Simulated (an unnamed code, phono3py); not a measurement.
## MgO (Periclase, Fm-3m): solver, mesh and scattering choices in phono3py

The second- and third-order constants of MgO (Periclase) come from an earlier supercell run; what does phono3py make of them?

Experimental results on record:
- thermal conductivity 60 W/m/K near room temperature (given in “Combining the AFLOW GIBBS and Elastic Libraries to efficiently and robustly screen thermo-mechanical properties of solids”, 2017, arXiv:1611.05714)
- thermal conductivity 60 W/m/K near room temperature (given in “Predicting the lattice thermal conductivity of solids by solving the Boltzmann transport equation: AFLOW - AAPL an automated, accurate and efficient framework”, 2017, arXiv:1611.05481)

Calculated with the unnamed code and phono3py 4.10.0; DFT PBEsol, scalar-relativistic, plane waves, PAW; PAW set soft_1, in the first sound run; inputs show where later runs differ.

The database entry behind the starting cell differs from later determinations by our own check (about 0.1 % long), so it need not match the best structure at ambient conditions.

**1. Set-up**

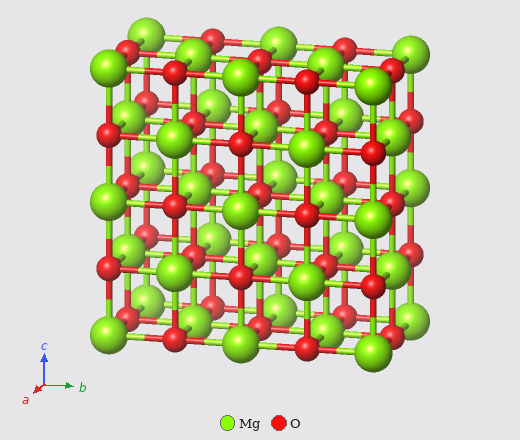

Start, viewed slightly off an axis; magnesium green, oxygen red. 1×2×2 cells are drawn. This picture shows the conventional cell, with its axes. Some periodic images of atoms are drawn too.

As a file:

```cif
data_structure
_symmetry_space_group_name_H-M 'Fm-3m'
_symmetry_Int_Tables_number 225
_cell_length_a 4.2150
_cell_length_b 4.2150
_cell_length_c 4.2150
_cell_angle_alpha 90.000
_cell_angle_beta 90.000
_cell_angle_gamma 90.000
_cell_volume 74.88
loop_
_atom_site_label
_atom_site_type_symbol
_atom_site_symmetry_multiplicity
_atom_site_Wyckoff_symbol
_atom_site_fract_x
_atom_site_fract_y
_atom_site_fract_z
_atom_site_occupancy
Mg1 Mg 4 a 0.00000 0.00000 0.00000 1
O1 O 4 b 0.50000 0.00000 0.00000 1
```

**2. The earlier run that gave the force constants**

File input.yaml:

```yaml
crystal:
  lattice:
    - [0.0, 2.1074831293, 2.1074831293]
    - [2.1074831293, 0.0, 2.1074831293]
    - [2.1074831293, 2.1074831293, 0.0]
  atoms:
    - { symbol: Mg, position: [0.0, 0.0, 0.0] }
    - { symbol: O, position: [0.5, 0.5, 0.5] }
kpoints:
  mp_grid: { grid: [12, 12, 12] }
hamiltonian:
  xc: pbesol
  pseudopotentials: { kind: paw, paw: { folder: soft_1 }, xc_functional: pbe }
scf:
  occupations: { method: fixed }
  lower_state_search: "off"
output:
  eigenvalues: true
phonons:
  method: fd
  dielectric: true
  qmesh: [6, 6, 6]
  temperatures: { t_max: 1000, t_step: 50 }
  qpath:
    path:
      - [[0.0, 0.0, 0.0], [0.5, 0.0, 0.5], [0.5, 0.25, 0.75], [0.375, 0.375, 0.75], [0.0, 0.0, 0.0], [0.5, 0.5, 0.5], [0.625, 0.25, 0.625], [0.5, 0.25, 0.75], [0.5, 0.5, 0.5], [0.375, 0.375, 0.75]]
      - [[0.625, 0.25, 0.625], [0.5, 0.0, 0.5]]
    npoints: 10
  third_order: { supercell: [3, 3, 3], pair_cutoff: 3.13 }
  lattice_thermal_conductivity:
    qmesh: [25, 25, 25]
    temperatures: [100.0, 150.0, 200.0, 300.0, 400.0, 500.0, 600.0, 800.0]
    isotope_mass_variance:
      - { species: Mg, variance: 0.0007399 }
      - { species: O, variance: 3.359e-05 }
    solution: relaxation_time
```

Launch:

```bash
> dft run input.yaml --threads 18 --pin off --max-ram 92160MiB --backend cuda --events-out ev --progress --plain --runs-dir out --max-vram 78GiB
```

It took 4.4 min on 1 × NVIDIA GB200 with 18 threads of Arm Neoverse V2, shared host; peak memory 2.3 GiB; 38 min of CPU time.

Numbers from this step:

| Quantity | Value |
| --- | --- |
| highest frequency | 691.1 cm⁻¹ |
| κ at 300 K (relaxation time) | 53.06 W/m/K |
| dipole term | run |
| third-order blocks | 350 |

**3. Relaxation-time solution**

The base run: each mode relaxes on its own with natural isotopes, and rates are split into normal and umklapp parts.

This step: DFT PBEsol, scalar-relativistic, plane waves, PAW; PAW set soft_1; phono3py on the unnamed code's force constants (phono3py 4.10.0).

File phono3py.yaml:

```yaml
phono3py:
  version: "4.10.0"
  frequency_unit_conversion_factor: 15.633302
  symmetry_tolerance: 1.00000e-05

physical_unit:
  atomic_mass: "AMU"
  length: "angstrom"

space_group:
  type: "Fm-3m"
  number: 225
  Hall_symbol: "-F 4 2 3"

primitive_matrix:
- [  1.000000000000000,  0.000000000000000,  0.000000000000000 ]
- [  0.000000000000000,  1.000000000000000,  0.000000000000000 ]
- [  0.000000000000000,  0.000000000000000,  1.000000000000000 ]

supercell_matrix:
- [   3,   0,   0 ]
- [   0,   3,   0 ]
- [   0,   0,   3 ]

# [primitive_cell block left out]
unit_cell:
  lattice:
  - [     0.000000000000000,     2.107483129300000,     2.107483129300000 ] # a
  - [     2.107483129300000,     0.000000000000000,     2.107483129300000 ] # b
  - [     2.107483129300000,     2.107483129300000,     0.000000000000000 ] # c
  points:
  - symbol: Mg # 1
    coordinates: [  0.000000000000000,  0.000000000000000,  0.000000000000000 ]
    mass: 24.305000
    reduced_to: 1
  - symbol: O # 2
    coordinates: [  0.500000000000000,  0.500000000000000,  0.500000000000000 ]
    mass: 15.999000
    reduced_to: 2

# [supercell block left out]
phonon_supercell_matrix:
- [   6,   0,   0 ]
- [   0,   6,   0 ]
- [   0,   0,   6 ]

# [phonon_primitive_cell block left out]
# [phonon_supercell block left out]
nac:
  born_effective_charge:
  - # 1 (Mg)
    - [  1.980494446293857,  0.000000000000000,  0.000000000000000 ]
    - [  0.000000000000000,  1.980494446293857,  0.000000000000000 ]
    - [  0.000000000000000,  0.000000000000000,  1.980494446293856 ]
  - # 2 (O)
    - [ -1.980494446293857,  0.000000000000000,  0.000000000000000 ]
    - [  0.000000000000000, -1.980494446293857,  0.000000000000000 ]
    - [  0.000000000000000,  0.000000000000000, -1.980494446293856 ]
  dielectric_constant:
    - [  3.245085436946111,  0.000000000000000,  0.000000000000000 ]
    - [  0.000000000000000,  3.245085436946111,  0.000000000000000 ]
    - [  0.000000000000000,  0.000000000000000,  3.245085436946111 ]
  unit_conversion_factor: 14.399645
```

Launch:

```bash
> phono3py phono3py.yaml --mesh 25 25 25 --br --isotope --nu --ts 100 150 200 300 400 500 600 800
```

What it wrote:

```text
Rust backend (phonors) using rayon (8 threads).
Running in phono3py.load mode.
Spglib version 2.8.0
----------------------------- General settings -----------------------------
Run mode: conductivity-RTA
HDF5 data compression filter: gzip
Crystal structure was read from "phono3py.yaml".
Supercell (dim): [3 3 3]
Phonon supercell (dim-fc2): [6 6 6]
Primitive matrix:
  [1. 0. 0.]
  [0. 1. 0.]
  [0. 0. 1.]
Spacegroup: Fm-3m (225)
Use -v option to watch primitive cell, unit cell, and supercell structures.
NAC parameters were read from "phono3py.yaml".
fc3 was read from "fc3.hdf5".
fc2 was read from "fc2.hdf5".
----------------------------- Force constants ------------------------------
Max drift of fc3: 0.00000100 (yxx) 0.00000100 (yxx) 0.00000100 (yxx)
Max drift of fc2: 0.00001800 (yy) 0.00001800 (yy)
--------------------------- Calculation settings ---------------------------
Non-analytical term correction (NAC): True
NAC unit conversion factor:  14.39964
BZ integration: Tetrahedron-method
Temperature:  100.0  150.0  200.0  300.0  400.0 ... 800.0
Cutoff frequency: 0.01
Mesh sampling: [ 25 25 25 ]
Generating grid system ... [ 25 25 25 ]
fc3-r2q-transformation over three atoms: True
========================== Warning ==========================
 Phonon frequency of band index 1 at Gamma is calculated to be 0.010153.
 But this frequency is forced to be zero.
=============================================================
========================== Warning ==========================
 Phonon frequency of band index 2 at Gamma is calculated to be 0.010153.
 But this frequency is forced to be zero.
=============================================================
========================== Warning ==========================
 Phonon frequency of band index 3 at Gamma is calculated to be 0.010153.
 But this frequency is forced to be zero.
=============================================================
--------------------------- Phonon calculations ----------------------------
Use NAC by Gonze et al. (no real space sum in current implementation)
  PRB 50, 13035(R) (1994), PRB 55, 10355 (1997)
  G-cutoff distance: 1.56, Number of G-points: 307, Lambda: 0.29
Running harmonic phonon calculations...
-------------------- Lattice thermal conductivity (RTA) --------------------
Running heat capacity calculations...
Running velocity calculations...
Running isotope scattering calculations with tetrahedron method...
======================= Grid point 0 (1/455) =======================
q-point: ( 0.00  0.00  0.00)
Boundary mean free path (millimeter): 1000.000
Mass variance parameters: 7.40e-04 3.36e-05
Number of triplets: 455
Frequency     group velocity (x, y, z)     |gv|
   0.010   (   0.000    0.000    0.000)    0.000
   0.010   (   0.000    0.000    0.000)    0.000
   0.010   (   0.000    0.000    0.000)    0.000
  11.607   (   0.000    0.000    0.000)    0.000
  11.607   (   0.000    0.000    0.000)    0.000
  11.607   (   0.000    0.000    0.000)    0.000
======================= Grid point 1 (2/455) =======================
q-point: ( 0.04  0.00  0.00)
Boundary mean free path (millimeter): 1000.000
Mass variance parameters: 7.40e-04 3.36e-05
Number of triplets: 1469
Frequency     group velocity (x, y, z)     |gv|
   0.934   ( -32.640   32.640   32.640)   56.535
   0.934   ( -32.640   32.640   32.640)   56.535
   1.626   ( -56.917   56.917   56.917)   98.584
  11.600   (   0.483   -0.483   -0.483)    0.836
  11.600   (   0.483   -0.483   -0.483)    0.836
  20.728   (   1.722   -1.722   -1.722)    2.983
[452 grid points left out]
======================= Grid point 4107 (455/455) =======================
q-point: ( 0.72  0.48  0.24)
Boundary mean free path (millimeter): 1000.000
Mass variance parameters: 7.40e-04 3.36e-05
Number of triplets: 4069
Frequency     group velocity (x, y, z)     |gv|
  10.117   (   0.000    1.060   17.491)   17.523
  10.921   (  -0.000   24.139    2.145)   24.235
  11.246   (   0.000  -19.327  -18.169)   26.526
  12.889   (   0.000   -1.488    7.499)    7.645
  14.487   (  -0.000   19.943    1.824)   20.026
  14.711   (   0.000  -19.555   -5.344)   20.272
=================== End of collection of collisions ===================
----------- Thermal conductivity (W/m-k) with tetrahedron method -----------
#  T(K)        xx         yy         zz         yz         xz         xy
  100.0     220.626    220.626    220.626     -0.000     -0.000      0.000
  150.0     108.499    108.499    108.499     -0.000     -0.000      0.000
  200.0      77.621     77.621     77.621     -0.000     -0.000      0.000
  300.0      52.858     52.858     52.858     -0.000     -0.000      0.000
  400.0      40.838     40.838     40.838     -0.000     -0.000      0.000
  500.0      33.397     33.397     33.397     -0.000     -0.000      0.000
  600.0      28.281     28.281     28.281     -0.000     -0.000      0.000
  800.0      21.668     21.668     21.668     -0.000     -0.000      0.000

Thermal conductivity related properties were written into
"kappa-m252525.hdf5".
Summary of calculation was written in "phono3py.yaml".
```

The job ended after 2.6 min (8 threads of AMD EPYC 7R43, shared host; peak memory 0.13 GiB; 19 min of CPU time).

Numbers from this step:

```
κ at 300 K                                       : 52.86 W/m/K
κ xx, yy, zz at 300 K                            : 52.86, 52.86, 52.86 W/m/K
normal share of three-phonon scattering at 300 K : 0.686
```

W/m/K. Kappa, by row:

| T (K) | xx | yy | zz | yz | xz | xy |
| --- | --- | --- | --- | --- | --- | --- |
| 100 | 220.6 | 220.6 | 220.6 | 0 | 0 | 0 |
| 150 | 108.5 | 108.5 | 108.5 | 0 | 0 | 0 |
| 200 | 77.62 | 77.62 | 77.62 | 0 | 0 | 0 |
| 300 | 52.86 | 52.86 | 52.86 | 0 | 0 | 0 |
| 400 | 40.84 | 40.84 | 40.84 | 0 | 0 | 0 |
| 500 | 33.4 | 33.4 | 33.4 | 0 | 0 | 0 |
| 600 | 28.28 | 28.28 | 28.28 | 0 | 0 | 0 |
| 800 | 21.67 | 21.67 | 21.67 | 0 | 0 | 0 |

Lattice thermal conductivity, xx against temperature:

| temperature (K) | lattice thermal conductivity, xx (W/m/K) |
| --- | --- |
| 100 | 221 |
| 150 | 108 |
| 200 | 77.6 |
| 300 | 52.9 |
| 400 | 40.8 |
| 500 | 33.4 |
| 600 | 28.3 |
| 800 | 21.7 |

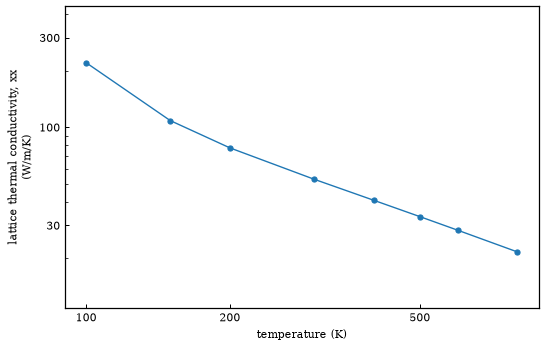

Lattice thermal conductivity, xx, plotted against temperature.

The mean scattering rate at 300 K by frequency:

| frequency (THz) | normal (1/ps) | umklapp (1/ps) |
| --- | --- | --- |
| 0.43 | - | - |
| 1.30 | 0.0239 | 0.00238 |
| 2.16 | 0.0493 | 0.0134 |
| 3.03 | 0.108 | 0.0302 |
| 3.89 | 0.218 | 0.0645 |
| 4.75 | 0.261 | 0.077 |
| 5.62 | 0.241 | 0.0769 |
| 6.48 | 0.211 | 0.0761 |
| 7.35 | 0.175 | 0.0878 |
| 8.21 | 0.135 | 0.102 |
| 9.08 | 0.106 | 0.0852 |
| 9.94 | 0.103 | 0.0689 |
| 10.81 | 0.162 | 0.071 |
| 11.67 | 0.235 | 0.0549 |
| 12.54 | 0.264 | 0.0534 |
| 13.40 | 0.209 | 0.0958 |
| 14.26 | 0.197 | 0.213 |
| 15.13 | 0.332 | 0.378 |
| 15.99 | 0.49 | 0.48 |
| 16.86 | 0.781 | 0.528 |
| 17.72 | 1.23 | 0.471 |
| 18.59 | 2.01 | 0.596 |
| 19.45 | 4.06 | 1.25 |
| 20.32 | 4.23 | 1.18 |

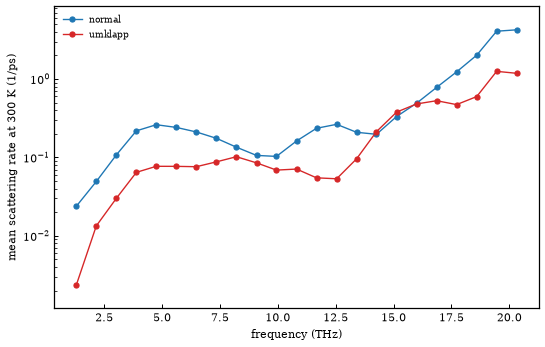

Mean scattering rate at 300 K against frequency.

The base value at 300 K is 52.9 W/(m K).

The lattice thermal conductivity, xx is 52.9 W/m/K at 300 K, going as T^-0.9 above 200 K.

**4. Two programs, one set of constants**

This step: DFT PBEsol, scalar-relativistic, plane waves, PAW; PAW set soft_1 (unnamed code).

The unnamed code's figure includes its coherence part. Comparison, by row:

| T (K) | unnamed-code RTA (W/m/K) | phono3py RTA (W/m/K) | difference (%) |
| --- | --- | --- | --- |
| 100 | 221 | 220.6 | -0.18 |
| 150 | 108.7 | 108.5 | -0.18 |
| 200 | 77.8 | 77.62 | -0.23 |
| 300 | 53.06 | 52.86 | -0.38 |
| 400 | 41.08 | 40.84 | -0.58 |
| 500 | 33.67 | 33.4 | -0.8 |
| 600 | 28.58 | 28.28 | -1.05 |
| 800 | 22.02 | 21.67 | -1.59 |

**5. Without isotopes, third order supercell 3×3×3, supercell 6×6×6**

Leaving out the isotope term shows how much the natural mass disorder scatters.

This step: DFT PBEsol, scalar-relativistic, plane waves, PAW; PAW set soft_1; phono3py on the unnamed code's force constants (phono3py 4.10.0).

phono3py.yaml is that of step 3.

Launch:

```bash
> phono3py phono3py.yaml --mesh 25 25 25 --br --ts 100 150 200 300 400 500 600 800
```

What it wrote:

```text
[banner, memory and clock lines left out]
Rust backend (phonors) using rayon (8 threads).
Running in phono3py.load mode.
Spglib version 2.8.0
----------------------------- General settings -----------------------------
Run mode: conductivity-RTA
HDF5 data compression filter: gzip
Crystal structure was read from "phono3py.yaml".
Supercell (dim): [3 3 3]
Phonon supercell (dim-fc2): [6 6 6]
Primitive matrix:
  [1. 0. 0.]
  [0. 1. 0.]
  [0. 0. 1.]
Spacegroup: Fm-3m (225)
Use -v option to watch primitive cell, unit cell, and supercell structures.
NAC parameters were read from "phono3py.yaml".
fc3 was read from "fc3.hdf5".
fc2 was read from "fc2.hdf5".
----------------------------- Force constants ------------------------------
Max drift of fc3: 0.00000100 (yxx) 0.00000100 (yxx) 0.00000100 (yxx)
Max drift of fc2: 0.00001800 (yy) 0.00001800 (yy)
--------------------------- Calculation settings ---------------------------
Non-analytical term correction (NAC): True
NAC unit conversion factor:  14.39964
BZ integration: Tetrahedron-method
Temperature:  100.0  150.0  200.0  300.0  400.0 ... 800.0
Cutoff frequency: 0.01
Mesh sampling: [ 25 25 25 ]
Generating grid system ... [ 25 25 25 ]
fc3-r2q-transformation over three atoms: True
========================== Warning ==========================
 Phonon frequency of band index 1 at Gamma is calculated to be 0.010153.
 But this frequency is forced to be zero.
========================== Warning ==========================
 Phonon frequency of band index 2 at Gamma is calculated to be 0.010153.
 But this frequency is forced to be zero.
========================== Warning ==========================
 Phonon frequency of band index 3 at Gamma is calculated to be 0.010153.
 But this frequency is forced to be zero.
--------------------------- Phonon calculations ----------------------------
  PRB 50, 13035(R) (1994), PRB 55, 10355 (1997)
  G-cutoff distance: 1.56, Number of G-points: 307, Lambda: 0.29
Running harmonic phonon calculations...
-------------------- Lattice thermal conductivity (RTA) --------------------
Running heat capacity calculations...
Running velocity calculations...
======================= Grid point 0 (1/455) =======================
q-point: ( 0.00  0.00  0.00)
Boundary mean free path (millimeter): 1000.000
Number of triplets: 455
Frequency     group velocity (x, y, z)     |gv|
   0.010   (   0.000    0.000    0.000)    0.000
   0.010   (   0.000    0.000    0.000)    0.000
   0.010   (   0.000    0.000    0.000)    0.000
  11.607   (   0.000    0.000    0.000)    0.000
  11.607   (   0.000    0.000    0.000)    0.000
  11.607   (   0.000    0.000    0.000)    0.000
======================= Grid point 1 (2/455) =======================
q-point: ( 0.04  0.00  0.00)
Boundary mean free path (millimeter): 1000.000
Number of triplets: 1469
Frequency     group velocity (x, y, z)     |gv|
   0.934   ( -32.640   32.640   32.640)   56.535
   0.934   ( -32.640   32.640   32.640)   56.535
   1.626   ( -56.917   56.917   56.917)   98.584
  11.600   (   0.483   -0.483   -0.483)    0.836
  11.600   (   0.483   -0.483   -0.483)    0.836
  20.728   (   1.722   -1.722   -1.722)    2.983
[452 grid points left out]
======================= Grid point 4107 (455/455) =======================
q-point: ( 0.72  0.48  0.24)
Boundary mean free path (millimeter): 1000.000
Number of triplets: 4069
Frequency     group velocity (x, y, z)     |gv|
  10.117   (   0.000    1.060   17.491)   17.523
  10.921   (  -0.000   24.139    2.145)   24.235
  11.246   (   0.000  -19.327  -18.169)   26.526
  12.889   (   0.000   -1.488    7.499)    7.645
  14.487   (  -0.000   19.943    1.824)   20.026
  14.711   (   0.000  -19.555   -5.344)   20.272
=================== End of collection of collisions ===================
----------- Thermal conductivity (W/m-k) with tetrahedron method -----------
#  T(K)        xx         yy         zz         yz         xz         xy
  100.0     294.523    294.523    294.523     -0.000     -0.000      0.000
  150.0     143.024    143.024    143.024     -0.000     -0.000      0.000
  200.0      98.262     98.262     98.262     -0.000     -0.000      0.000
  300.0      62.782     62.782     62.782     -0.000     -0.000      0.000
  400.0      46.708     46.708     46.708     -0.000     -0.000      0.000
  500.0      37.289     37.289     37.289     -0.000     -0.000      0.000
  600.0      31.056     31.056     31.056     -0.000     -0.000      0.000
  800.0      23.287     23.287     23.287     -0.000     -0.000      0.000

Thermal conductivity related properties were written into
"kappa-m252525.hdf5".
Summary of calculation was written in "phono3py.yaml".
```

It took 2.3 min on 8 threads; peak memory 0.13 GiB; 17 min of CPU time.

Numbers from this step:

```
κ at 300 K            : 62.78 W/m/K
κ xx, yy, zz at 300 K : 62.78, 62.78, 62.78 W/m/K
```

W/m/K. Kappa, by row:

| T (K) | xx | yy | zz | yz | xz | xy |
| --- | --- | --- | --- | --- | --- | --- |
| 100 | 294.5 | 294.5 | 294.5 | 0 | 0 | 0 |
| 150 | 143 | 143 | 143 | 0 | 0 | 0 |
| 200 | 98.26 | 98.26 | 98.26 | 0 | 0 | 0 |
| 300 | 62.78 | 62.78 | 62.78 | 0 | 0 | 0 |
| 400 | 46.71 | 46.71 | 46.71 | 0 | 0 | 0 |
| 500 | 37.29 | 37.29 | 37.29 | 0 | 0 | 0 |
| 600 | 31.06 | 31.06 | 31.06 | 0 | 0 | 0 |
| 800 | 23.29 | 23.29 | 23.29 | 0 | 0 | 0 |

κ at 300 K goes from 52.9 in the base run to 62.8 W/(m K).

(Part 1 of 6 ends here.)

[Logs are printed without paths, hosts, clocks, repeated set-up lines and the standing remarks that a program may print on its own settings, such as how far it seeks lower states.]

[Hosts, paths, dates, database ids (printed as entryN), source tags and the programs' standing remarks are cut or masked in the printed files.]

[A step with changed settings may run another functional than the one named; its input shows which.]
